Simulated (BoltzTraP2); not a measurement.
# AgBr: S against the chemical potential

AgBr (space group Fm3̄m, No. 225), with a = 5.740 Å. Bands from Quantum ESPRESSO with PBE, interpolated and summed by BoltzTraP2 with a constant relaxation time.

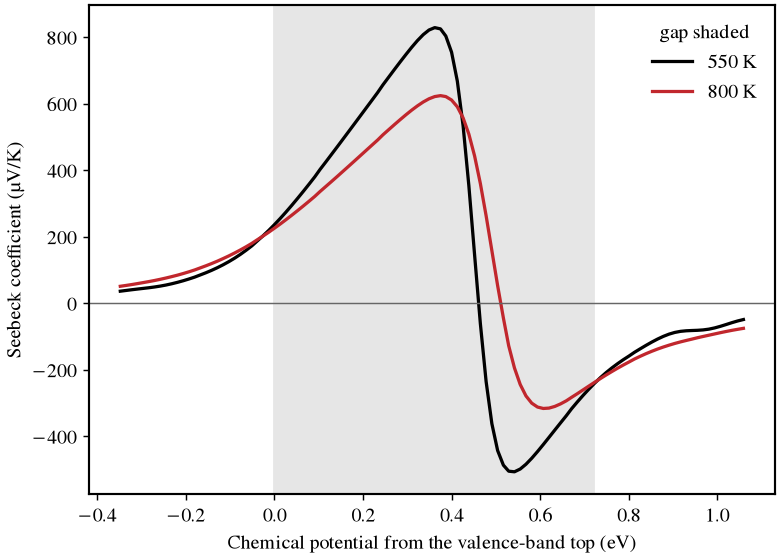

At 550 K S reaches 828 µV/K on the hole side of the gap and −507 µV/K on the electron side. It passes through zero at 0.46 eV, where the parts of holes and electrons cancel. The rule of Goldsmid and Sharp, E_g ≈ 2e|S|T at the largest |S|, gives 0.91 eV; the gap of these bands is 0.72 eV. The rule is rough where one side conducts better than the other, as here. PBE tends to make gaps too small, and the peaks with them. Spin–orbit coupling is left out; it would split the bands at the edges, which can change the curves for holes most.

Unless a measurement is named, the values are calculated.

Measured cost of this study's runs, whether or not they are used above (PBE, AgBr, 2 atoms), on shared hosts:

| program | run | k-mesh | cutoff | dense mesh | hardware | wall time |
| --- | --- | --- | --- | --- | --- | --- |
| Quantum ESPRESSO's pw.x | SCF | 10×10×10 | 45 Ry | – | 8 MPI ranks of Arm Neoverse N1 | 8.7 s |
| Quantum ESPRESSO's pw.x | states at fixed density | 16×16×16 | 45 Ry | 16×16×16 | 8 MPI ranks of Arm Neoverse N1 | 13 s |
| BoltzTraP2 | BoltzTraP2 interpolation and integration | – | – | 16×16×16 | 8 threads of Arm Neoverse N1 | 6.6 s |

Each time is that of one step. Some steps read the files of earlier runs, which need not all be listed here.

[This study's Quantum ESPRESSO runs used version 7.5.]
